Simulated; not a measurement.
# TaN (P-6m2): optical mode 1 E' against strain, fitted and tested on a withheld row

System: TaN (P-6m2), 1 N and 1 Ta in the cell. From the study “TaN (P-6m2) under biaxial strain in the (0001) plane, that of a and b”.

Method: DFT LDA, scalar-relativistic, plane waves, PAW; PAW set soft_1. Settings shared by all rows: cutoff 420 eV. These are harmonic frequencies at zero temperature: anharmonic shifts, linewidths and thermal expansion are left out. Spin-orbit coupling is left out, which can matter for the heavy elements here. The PAW files were made for PBE; the program adapts parts of them to the functional of the run, but their partial waves stay those of PBE, an approximation that was not tested in this session. Only the zone centre was solved, so an instability at another wavevector cannot show here.

Optical modes are counted from below at rest and tracked from member to member by their patterns, and modes that stay within 0.3 cm⁻¹ of each other stand once; labels, where given, are those at rest; the edges not held and the atoms are relaxed in each cell; all runs use 18×18×16 k points and Methfessel-Paxton smearing of 0.2 eV.

The table, with one value held back:

| strain (%) | optical mode 1 E' (cm⁻¹) |
| --- | --- |
| -4 | 583.84 |
| -3 | 575.31 |
| -2 | 565.63 |
| -1 | 555.08 |
| 0 | ? |
| 1 | 531.67 |
| 2 | 518.90 |
| 3 | 505.45 |
| 4 | 491.26 |

Q: Choose a law, fit it, and give the withheld optical mode 1 E' (strain = 0 %).

**Law.** A mode that keeps its pattern shifts smoothly with strain, linearly at first; a cubic holds the slope and its change. In symbols, ω = c0 + c1 x + c2 x² + c3 x³, x in %, with optical mode 1 E' in cm⁻¹.

**Fit.** Least squares on 8 rows gives c0 = 543.806, c1 = -11.7229, c2 = -0.38853 and c3 = 0.0093266.

| strain (%) | computed | fit | computed − fit |
| --- | --- | --- | --- |
| -4 | 583.84 | 583.884 | -0.044 |
| -3 | 575.31 | 575.226 | 0.084 |
| -2 | 565.63 | 565.623 | 0.007 |
| -1 | 555.08 | 555.131 | -0.051 |
| 1 | 531.67 | 531.704 | -0.034 |
| 2 | 518.90 | 518.881 | 0.019 |
| 3 | 505.45 | 505.392 | 0.058 |
| 4 | 491.26 | 491.295 | -0.035 |

At zero strain the mode shifts by -11.7 cm⁻¹, or -2.16 %, for each percent of strain.

**Prediction.** At strain = 0 % the law predicts 543.806 cm⁻¹. The computed value is 543.74 cm⁻¹, 0.066 below the prediction (under 0.1 % of it). The row lies between fitted rows, so this is an interpolation. The miss is 1.4 times the rms residual of the fit, 0.047.

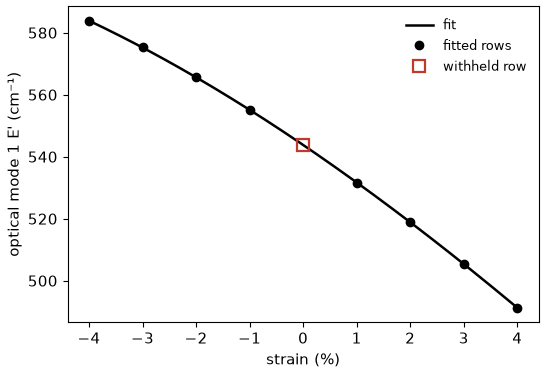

The rows, the fitted law and the withheld row.

Wall times in the study that this comes from, which may hold more runs than are used here (LDA, TaN, 2 atoms, cutoff 420 eV), all on 4 threads of Arm Neoverse V2, shared host:

| run | k-mesh | runs | wall time |
| --- | --- | --- | --- |
| cell relaxation | 9×9×8 | 1 | 2.5 s |
| cell relaxation | 18×18×14 | 1 | 7.4 s |
| cell relaxation | 18×18×16 | 9 | 7.8 to 13 s each |
| DFPT phonons | 18×18×16 | 9 | 19 to 22 s each |

[Hosts, paths, dates, database ids (printed as entryN), source tags and the programs' standing remarks are cut or masked in the printed files.]
